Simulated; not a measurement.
# Ta 5d states at the surface of Ta

A free-standing slab of Ta with (211) faces, 12 atomic layers thick. A PBEsol calculation by the program (a plane-wave cutoff of 420 eV and 20 × 20 × 1 k-points). Curves are smoothed (Gaussian, σ = 0.15 eV).

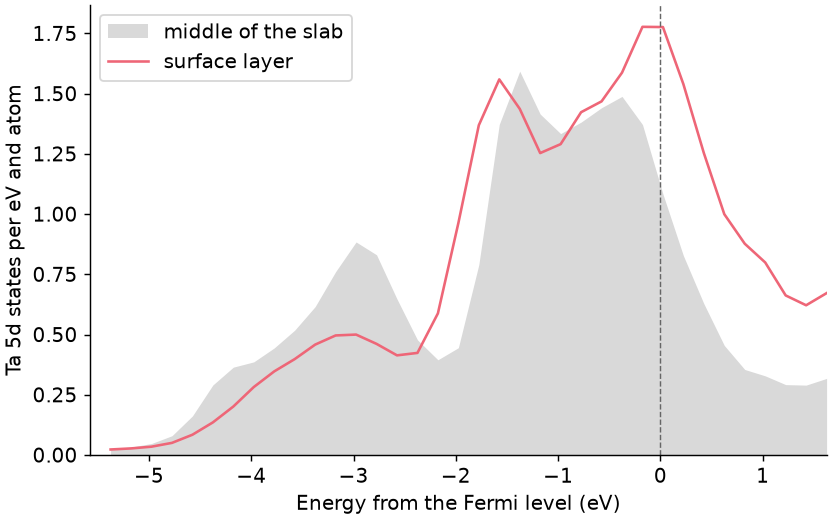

In the range drawn the filled Ta 5d states of a surface atom lie at −1.51 eV on average, those of an atom in the middle of the slab at −1.74 eV. At the Fermi level the surface atom has 1.8 Ta 5d states per eV, the inner one 1.1.

Spin–orbit coupling is left out; with Ta it would split and shift some states. So thin a slab has no true bulk in its middle.

Cost of the run (SCF, states at listed k-points, fields at the nuclei and DOS, PBEsol, Ta, 12 atoms, k-mesh 20×20×1, cutoff 420 eV): 93 s of wall time on 4 threads of Arm Neoverse V2, shared host.
